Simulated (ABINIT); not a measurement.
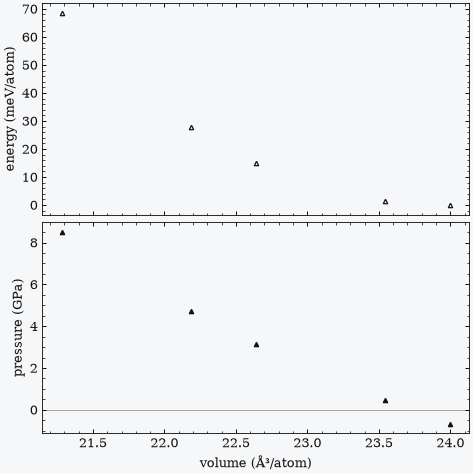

Plotted: energy and pressure against volume for Ge, space group Fd-3m (No. 227).

Cell as given: a = 4.001 Å, b = 4.001 Å, c = 4.001 Å, α = 60.00°, β = 60.00°, γ = 60.00°; 2 atoms.

Method: plane-wave DFT, no spin polarisation; energies at scaled volumes of the given cell, shape and fractions fixed, counted from the fit's minimum, third-order Birch-Murnaghan fit (ABINIT 10.8.3). Level: PBE.

```json
{"setting": "k mesh", "value": "8×8×8"}
{"setting": "occupations", "value": "Fermi–Dirac"}
{"setting": "smearing width", "value": "0.05 eV"}
{"setting": "potentials", "value": "JTH PAW PBE v2.0"}
{"setting": "wave cutoff", "value": "598.7 eV"}
{"setting": "program settings", "value": "ecut fine grid 1197.3 eV"}
```

The points at volume 21.73 Å³/atom and 23.09 Å³/atom are left out of the plot. What values does the calculation give there?

```tsv
volume (Å³/atom)	energy (meV/atom)	pressure (GPa)
21.73	45.62	6.50
23.09	6.31	1.76
```

Limits of the calculation: the fit and the printed pressures don't fully agree, or the minimum lies near the end of the range; pressures at fixed basis lie under the slope of the energies.

Timing: a run of the PBE equation of state behind this (2 atoms in its input) took 2.8 min of wall time on one thread of Intel Xeon Platinum 8488C (Sapphire Rapids). Command: `abinit run.abi > log 2>&1`. The host was shared with other jobs, which can slow a run.
